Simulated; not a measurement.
# An interface of Li on WS2, part 2 of 3

The task, for WS2: strain Li to the base's plane, then build the interface, and read its line-up and energy.

DFT PBE+D3(BJ), scalar-relativistic, plane waves, PAW. The steps go on from the part before.

### Step 8. Relaxing the stack

Contents of input.yaml:

```yaml
crystal:
  lattice:
    - [3.1570597461, 0.0, 0.0]
    - [-1.578529873, 2.7340939414, 0.0]
    - [0.0, 0.0, 20.1149731654]
  atoms:
    - { symbol: S, position: [0.3333333333, 0.6666666667, 0.024857105] }
    - { symbol: W, position: [-0.3333333333, 0.3333333333, 0.1030745592] }
    - { symbol: S, position: [0.3333333333, 0.6666666667, 0.1812330447] }
    - { symbol: S, position: [0.0, 1.0, 0.3250772804] }
    - { symbol: W, position: [-0.6666666667, 0.6666666667, 0.4032947346] }
    - { symbol: S, position: [0.0, 1.0, 0.48145322] }
    - { symbol: Li, position: [0.0, 1.0, 0.600767324] }
    - { symbol: Li, position: [-0.3333333333, 1.3333333333, 0.7167763372] }
    - { symbol: Li, position: [0.0, 1.0, 0.8327853505] }
    - { symbol: Li, position: [-0.3333333333, 1.3333333333, 0.9487943637] }
basis:
  ecutwfc: 420
kpoints:
  mp_grid: { grid: [12, 12, 2] }
hamiltonian:
  xc: pbe
  dispersion: d3bj
scf:
  occupations: { method: gaussian, width: 0.1 }
output:
  forces: true
  stress: true
  eigenvalues: true
  populations: true
  write_density: true
  write_potential: true
  elf: true
  volumetric_format: npy
relax:
  adjacent_minimum: "off"
  f_tol: 0.02
  max_steps: 70
  cell: { fix: [a, b, gamma, alpha, beta], stress_tol: 0.15 }
```

On the command line:

```sh
dft run input.yaml --threads 2 --pin off --max-ram 6144MiB --backend cpu --events-out ev --progress --plain --runs-dir out
```

Standard output:

```text
Warning: RAYON_NUM_THREADS=2 ignored (pool sized by the plan → 2); use --threads N
Engine: dft, aarch64-unknown-linux-gnu
Pseudopotentials: kind: paw
Pseudopotential: S, paw, valence charge 6, recommended cutoff 420 eV (normal), S.paw
Pseudopotential: W, paw, valence charge 14, recommended cutoff 420 eV (normal), W.paw
Pseudopotential: Li, paw, valence charge 3, recommended cutoff 420 eV (normal), Li.paw
Functional definition: PBE
  parameter kappa = 0.804
  parameter beta = 0.06672455060314922
  exchange = pbe_x(kappa = kappa, mu = beta*pi^2/3)
  correlation = pbe_c(beta = beta)
Crystal: 10 atoms, lattice volume = 173.626 Å³
Basis set: ecut = 420 eV, 3367 PW (Γ), exchange–correlation on 48×48×270 points (8 copies of the dense FFT grid, shifted against one another)
Bands: 42, of which v1, the nominal top of the filled ones, is band 32 counted from 1 (31 counted from 0)
Symmetry: 6 space group operations
Space group: P3m1 (ITA 156), of the structure as read, at distance tolerance 5.6e-5 Å
k-points: 38 of 288 (time reversal used)
Non-local potential: S, projectors of the file, l = 0: 2, l = 1: 2, l = 2: 2
Non-local potential: W, projectors of the file, l = 0: 3, l = 1: 2, l = 2: 2, l = 3: 1
Non-local potential: Li, projectors of the file, l = 0: 3, l = 1: 2, l = 2: 1
PAW form: soft (Blöchl's): semilocal exchange-correlation on the pseudo side does not see the compensation charge
PAW one-centre angular grid: S, 110 points (default); XC on 64 Gauss nodes
PAW one-centre angular grid: W, 590 points (default); XC on 64 Gauss nodes
PAW one-centre angular grid: Li, 110 points (default); XC on 64 Gauss nodes
Initial density: superposition of atomic densities (neutral atoms: chi_scale 0, normalization atom), corrected by the library's trained network
Initial wavefunctions: pseudopotential atomic-orbital guess
Functional: x = pbe(κ = 0.804, μ = 0.2195149727645171), c = pbe(β = 0.06672455060314922)
SCF iter   1: F=—  HF=-25204.984254 eV  |F-HF|=—  |Δ(HF+E_count)|=         —  Δρ=6.75e-3  dr2=1.89e0  ethr=1.77e-3  ⟨swp⟩=7.7  Hψ=7242  notcnv=0
preconditioner: auto → Kerker (q_TF=auto, 2.310 Å⁻¹)  [metal: Δε(μ)=0.019 eV  Ē_g=8.300 eV  σ=0.100 eV  W_gap=0.10  n_scr=20 (ndim 8)  ℏωp=17.8 eV  f_vac=0.000  D(μ)=2.27/eV (n_scr^D=8)]
SCF iter   2: F=—  HF=-25204.950169 eV  |F-HF|=—  |Δ(HF+E_count)|=   3.41e-2  Δρ=4.53e-3  dr2=1.31e0  ethr=1.77e-3  ⟨swp⟩=1.0  Hψ=1900  notcnv=0
SCF iter   3: F=—  HF=-25204.888224 eV  |F-HF|=—  |Δ(HF+E_count)|=   6.19e-2  Δρ=1.70e-3  dr2=1.54e-1  ethr=1.77e-3  ⟨swp⟩=1.2  Hψ=1524  notcnv=0
SCF iter   4: F=—  HF=-25204.879782 eV  |F-HF|=—  |Δ(HF+E_count)|=   8.44e-3  Δρ=6.42e-4  dr2=5.40e-3  ethr=2.40e-4  ⟨swp⟩=1.2  Hψ=1915  notcnv=0  defer=65
SCF iter   5: F=—  HF=-25204.879373 eV  |F-HF|=—  |Δ(HF+E_count)|=   4.09e-4  Δρ=2.52e-4  dr2=1.99e-3  ethr=8.43e-6  ⟨swp⟩=1.3  Hψ=1526  notcnv=0  defer=65
SCF iter   6: F=—  HF=-25204.879263 eV  |F-HF|=—  |Δ(HF+E_count)|=   1.10e-4  Δρ=1.06e-4  dr2=2.02e-4  ethr=3.11e-6  ⟨swp⟩=1.1  Hψ=1515  notcnv=0  defer=65
SCF iter   7: F=—  HF=-25204.879254 eV  |F-HF|=—  |Δ(HF+E_count)|=   9.46e-6  Δρ=4.18e-5  dr2=6.90e-5  ethr=3.15e-7  ⟨swp⟩=1.6  Hψ=1576  notcnv=0  defer=65
SCF iter   8: F=—  HF=-25204.879159 eV  |F-HF|=—  |Δ(HF+E_count)|=   9.45e-5  Δρ=1.43e-5  dr2=9.69e-6  ethr=1.08e-7  ⟨swp⟩=1.0  Hψ=1512  notcnv=0  defer=65
SCF iter   9: F=—  HF=-25204.879159 eV  |F-HF|=—  |Δ(HF+E_count)|=   2.92e-7  Δρ=4.96e-6  dr2=6.69e-7  ethr=1.51e-8  ⟨swp⟩=1.2  Hψ=1526  notcnv=0  defer=65
SCF iter  10: F=—  HF=-25204.879159 eV  |F-HF|=—  |Δ(HF+E_count)|=   1.46e-8  Δρ=1.96e-6  dr2=1.11e-7  ethr=1.05e-9  ⟨swp⟩=1.9  Hψ=1668  notcnv=0  defer=65
SCF iter  11: F=-25204.879159 eV  HF=-25204.879159 eV  |F-HF|=3.27e-9  |Δ(HF+E_count)|=   2.78e-9  Δρ=6.20e-7  dr2=4.53e-9  ethr=1.56e-10  ⟨swp⟩=13.9  Hψ=9634  notcnv=0
SCF 1 converged in 11 iterations: F = -25204.879159 eV  dr2 = 4.53e-9
relax step   1: F+E_penalty+E_count = -25204.87915918 eV  Δ(F+E_penalty+E_count) = +0.000e0 eV  max|allowed force component| = 8.949e-1 eV/Å  Δτ_max = 0.0000 Å  P = +1.411 GPa  Ω = 173.626 Å³  fix = [a, b, alpha, beta, gamma]  reactions: a +0.405, b +0.405 GPa  (11 SCF iters, dr2 threshold 1.00e-7 eV, accepted)
[... 14 lines left out ...]
relax step   2: F+E_penalty+E_count = -25204.94726133 eV  Δ(F+E_penalty+E_count) = -6.810e-2 eV  max|allowed force component| = 3.376e-1 eV/Å  Δτ_max = 0.1250 Å  P = -0.802 GPa  Ω = 175.184 Å³  energy of the carried Pulay correction = -1.777e-4 eV  fix = [a, b, alpha, beta, gamma]  reactions: a -1.065, b -1.065 GPa  (8 SCF iters, dr2 threshold 1.00e-6 eV, accepted)
[... 13 lines left out ...]
relax step   3: F+E_penalty+E_count = -25204.95718078 eV  Δ(F+E_penalty+E_count) = -9.919e-3 eV  max|allowed force component| = 2.742e-1 eV/Å  Δτ_max = 0.1073 Å  P = -0.761 GPa  Ω = 177.472 Å³  energy of the carried Pulay correction = -4.358e-4 eV  fix = [a, b, alpha, beta, gamma]  reactions: a -1.006, b -1.006 GPa  (9 SCF iters, dr2 threshold 1.00e-6 eV, accepted)
[... 13 lines left out ...]
relax step   4: F+E_penalty+E_count = -25204.96750821 eV  Δ(F+E_penalty+E_count) = -1.033e-2 eV  max|allowed force component| = 1.154e-1 eV/Å  Δτ_max = 0.0711 Å  P = -0.383 GPa  Ω = 176.936 Å³  energy of the carried Pulay correction = -3.756e-4 eV  fix = [a, b, alpha, beta, gamma]  reactions: a -0.802, b -0.802 GPa  (8 SCF iters, dr2 threshold 1.00e-6 eV, accepted)
[... 11 lines left out ...]
relax step   5: F+E_penalty+E_count = -25204.96896291 eV  Δ(F+E_penalty+E_count) = -1.455e-3 eV  max|allowed force component| = 7.151e-3 eV/Å  Δτ_max = 0.0210 Å  P = -0.679 GPa  Ω = 177.285 Å³  energy of the carried Pulay correction = -4.148e-4 eV  fix = [a, b, alpha, beta, gamma]  reactions: a -0.998, b -0.998 GPa  (7 SCF iters, dr2 threshold 8.32e-7 eV, accepted)
[... 12 lines left out ...]
relax step   6: F+E_penalty+E_count = -25204.96939666 eV  Δ(F+E_penalty+E_count) = -4.338e-4 eV  max|allowed force component| = 6.994e-3 eV/Å  Δτ_max = 0.0000 Å  P = -0.679 GPa  Ω = 177.285 Å³  fix = [a, b, alpha, beta, gamma]  reactions: a -0.999, b -0.999 GPa  stress off target by 3.84e-2 GPa on what of the cell is left free  SCF on the basis re-selected at this cell (its energy is not comparable with the rows above)  (6 SCF iters)
basis re-selected at this cell: Δ(F+E_penalty+E_count) = -4.338e-4 eV, ΔP = -0.000 GPa vs the last step (what re-selecting the basis moved, of the pressure what is left beyond the Pulay correction that the steps carried, after the strain that the cell walked since its last selection, with what the two solves' SCF thresholds leave and, on support functions, any second-order correction that the steps lacked; it is no measure of the basis error at this ecutwfc). The dense FFT grid was sized anew with the basis: this SCF ran on 24×24×144 points, the steps before it on 24×24×135, so part of this shift can come from that change (see relax.cell in the input reference). This SCF's stress stands 3.84e-2 GPa from its target on what of the cell is left free (relax.cell.stress_tol is 1.50e-1 GPa) and its largest allowed force component is 6.99e-3 eV/Å (relax.f_tol is 2.00e-2 eV/Å): within both
SCF converged after 6 iterations
Free energy (F): -25204.969397 eV
Harris-Foulkes:  -25204.969397 eV  (|F-HF|=1.71e-10)
Internal energy: -25204.953798 eV  (E = F + TS)
E sigma→0 (E₀):  -25204.961597 eV
Entropy (-TS):   -0.015598 eV (-1.560 meV/atom)
Fermi energy:    8.431590 eV
--- Per-component energies (eV) ---
  E_band       = -880.734996
  E_kinetic    = 1421.973344
  E_local      = -13843.390898  (includes V_loc(G=0)·N_el)
  E_nonlocal   = -17.874117
  E_hartree    = 6382.287455
  E_xc         = -966.677290
  E_vxc        = -884.820814  (∫ρ·V_xc dr)
  E_paw        = -19610.650623  (= ΣΔE_a)
  E_vpaw       = -321.195619  (= ΣTr[D̂ρ^β])
  E_aug_tail   = -0.000071  (compensation charges beyond the density's cutoff)
  E_ewald      = 1432.725131
  E_disp       = -3.346729  (pairwise vdW)
  E_smearing   = -0.015598  (= −TS)
  E_closure    = 0.000000  (closes the sum)
  Σ components = -25204.969397   (vs F -25204.969397, Δ=0.00e0)
--- Forces (eV/Å), atoms counted from 1 ---
  atom   1  S      0.00000000    -0.00000000    -0.00040545
  atom   2  W     -0.00000000     0.00000000     0.00296421
  atom   3  S     -0.00000000     0.00000000    -0.00634567
  atom   4  S      0.00000000     0.00000000     0.00260555
  atom   5  W      0.00000000     0.00000000    -0.00037269
  atom   6  S      0.00000000    -0.00000000     0.00037215
  atom   7  Li     0.00000000    -0.00000000    -0.00197401
  atom   8  Li    -0.00000000     0.00000000    -0.00469939
  atom   9  Li     0.00000000    -0.00000000     0.00086428
  atom  10  Li     0.00000000    -0.00000000     0.00699488
  max |Σ_I F_I| component: 3.86e-6 eV/Å
--- Stress (GPa, compression-positive) ---
       -0.999035       0.000000       0.000000
        0.000000      -0.999035      -0.000000
        0.000000      -0.000000      -0.038404
  P = ⅓ Tr σ = -0.6788 GPa (-6.788 kbar)
--- Band table (eV; the first three rows and the last of 38) ---
  k-point 0: bands = ["-67.1402", "-67.1137", "-38.6449", "-38.2511", "-38.0210", "-37.9572", "-31.4826", "-31.4258", "-31.2397", "-31.2397", "-31.2298", "-31.2298", "-8.3438", "-8.1713", "-6.8815", "-6.5250", "-0.3015", "0.2387", "3.3021", "3.9727", "3.9727", "4.0042", "4.0042", "4.2144", "5.1238", "5.1238", "5.1860", "5.1860", "5.2315", "5.9769", "6.2535", "7.1509", "7.7823", "9.1781", "9.1781", "9.5279", "9.5279", "9.6832", "9.6832", "9.8479", "9.8479", "11.1964"]
[... 3 lines left out ...]
--- Relaxed structure (5 steps of the walk, 5 accepted, 1 SCFs on fresh bases) ---
  F+E_penalty+E_count = -25204.96939666 eV   max|allowed force component| = 6.994e-3 eV/Å   (the final SCF, on the basis selected at the relaxed cell)
  cell:  # Å, volume = 177.2851 Å³
    - [3.1570597461070147, -2.8867568083252563e-11, -1.705505285801755e-129]
    - [-1.5785298730285073, 2.7340939414083585, -3.084318112382067e-130]
    - [-1.0866501053678157e-128, -8.542937673497587e-129, 20.538840745402844]
  atoms:
    - { symbol: S, position: [0.3333333333333334, 0.6666666666666666, 0.02990089729986716] }
    - { symbol: W, position: [-0.33333333333333337, 0.33333333333333326, 0.10949616643951131] }
    - { symbol: S, position: [0.3333333333333334, 0.6666666666666666, 0.18625085107537148] }
    - { symbol: S, position: [5.551115123125783e-17, 0.9999999999999999, 0.32736117210515375] }
    - { symbol: W, position: [-0.6666666666666666, 0.6666666666666666, 0.40416558555853915] }
    - { symbol: S, position: [5.551115123125783e-17, 0.9999999999999999, 0.4817489136618091] }
    - { symbol: Li, position: [5.551115123125783e-17, 0.9999999999999999, 0.5983836816021112] }
    - { symbol: Li, position: [-0.33333333333333326, 1.333333333333333, 0.710381714995022] }
    - { symbol: Li, position: [5.551115123125783e-17, 0.9999999999999999, 0.8261627225077535] }
    - { symbol: Li, position: [-0.33333333333333326, 1.333333333333333, 0.9442616140548609] }
--- Löwdin populations: 10 sites ---
  site symbol       q [e]
     0      S      6.3585
     1      W     13.5784
     2      S      6.0898
     3      S      6.1054
     4      W     13.5625
     5      S      6.2293
     6     Li      2.7893
     7     Li      2.8840
     8     Li      2.8895
     9     Li      2.6623
  spilling = 0.013297 (of n_electrons = 64.000000)
```

Wall time 71 s (2 threads of an Arm CPU, shared host); peak memory 0.56 GiB.

The steps of the relaxation:

```
step  E - E(step 1) (eV/cell)  largest force component (eV/Å)  pressure (GPa)  volume (Å³)
   1                   0.0000                          0.8949            1.41       173.63
   2                  -0.0681                          0.3376           -0.80       175.18
   3                  -0.0780                          0.2742           -0.76       177.47
   4                  -0.0883                          0.1154           -0.38       176.94
   5                  -0.0898                          0.0072           -0.68       177.29
   6                  -0.0902                          0.0070           -0.68       177.29
```

Step 1 is the start. Step 6 repeats the geometry before it on a plane-wave basis chosen anew for that cell, so its energy need not be comparable with the rows above.

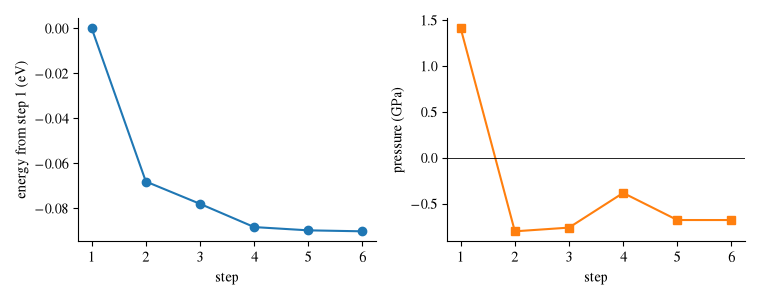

Energy and pressure along the relaxation.

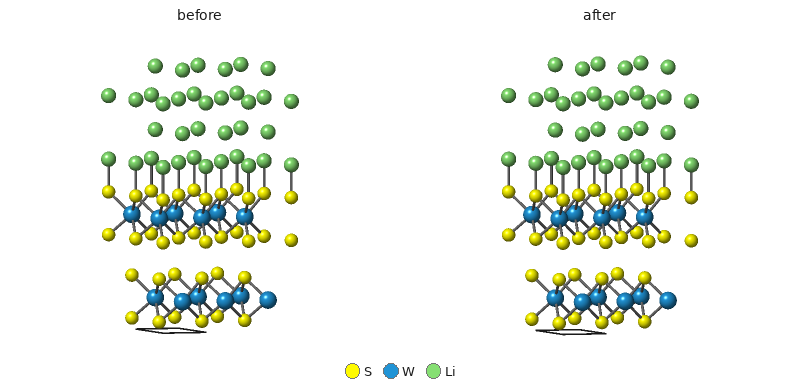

The structure before (left) and after (right) the relaxation, drawn at the same scale.

|  | before | after | change |
| --- | --- | --- | --- |
| a (Å) | 3.157 | 3.157 | 0.0 % |
| b (Å) | 3.157 | 3.157 | 0.0 % |
| c (Å) | 20.115 | 20.539 | +2.1 % |
| volume (Å³/atom) | 17.36 | 17.73 | +2.1 % |
| shortest distance (Å) | 2.380 | 2.396 | +0.7 % |
| space group (0.01 Å) | P3m1 | P3m1 | same |

Forces and stress were held to the start's 6 operations: a distortion of lower symmetry was not tested.

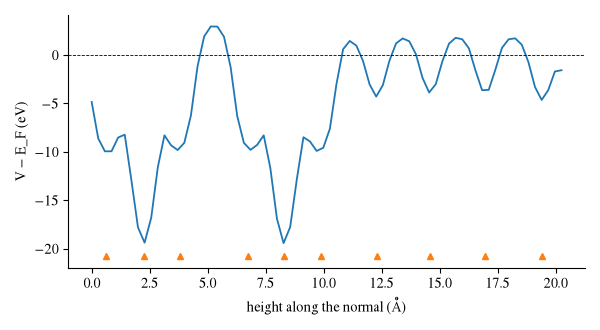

Plane-averaged electrostatic potential energy of an electron across the stack, counted from the Fermi level; triangles mark the atomic planes.

Site by site:

| atom | Löwdin electrons |
| --- | --- |
| S1 | 6.36 |
| W2 | 13.58 |
| S3 | 6.09 |
| S4 | 6.11 |
| W5 | 13.56 |
| S6 | 6.23 |
| Li7 | 2.79 |
| Li8 | 2.88 |
| Li9 | 2.89 |
| Li10 | 2.66 |

The Löwdin counts miss 0.85 of the 64 electrons, which the atomic orbitals do not span, so they are no charges.

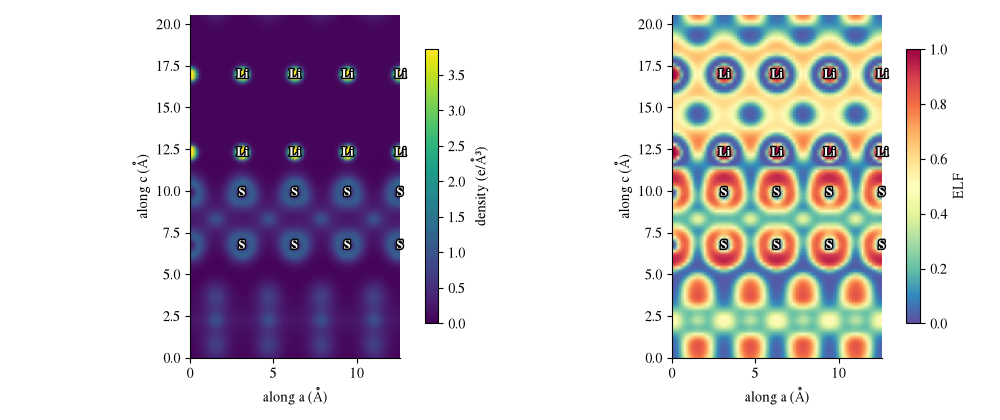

Density (left) and ELF (right) in a lattice plane of the grid's cell (edges 3.16 and 20.54 Å, at 0.000 of the third edge), which holds S and Li. Only atoms in the plane are labelled; the density scale stops at 3.86 e/Å³. Both are smooth fields of the valence electrons: close to the nuclei they are not physical.

Outside the cores ELF peaks at 0.95 beside S, off the lines to its neighbours, 0.9 Å from S; 0.93 on the S–Li line, 0.9 Å from S; 0.87 in the shell around S, 0.8 Å from S.

The plane's vectors are held, so a pressure remains.

### Step 9. What the interface gives

| quantity | value |
| --- | --- |
| distance across the interface (one of the two) | 2.40 Å |
| slope of the mean potential in base and film | +0.071, -0.099 eV/Å |
| excess energy, both interfaces | -0.44 J/m² |

### Step 10. Building the stack

4 atoms of Li (001) lie on 6 atoms of WS2 (001), repeated as a superlattice. The planes that meet are S and Li at one interface, S and Li at the other. The film is shifted by (0.5, 0.5) of the plane's vectors.

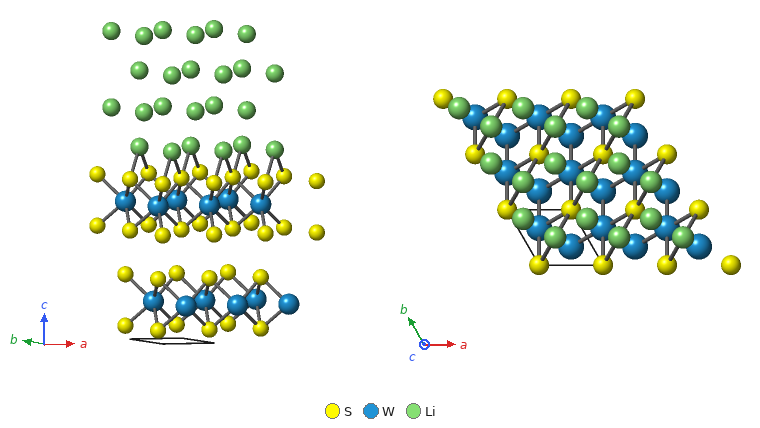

The stack as built, seen from the side (left, normal up) and from above (right); sulfur yellow, tungsten blue, lithium green. 3×3 surface cells are drawn (two deep in side views), with atoms on the cell's edges repeated; the outline under the slab is one cell, and the vacuum is left out.

(Part 2 of 3 ends here.)
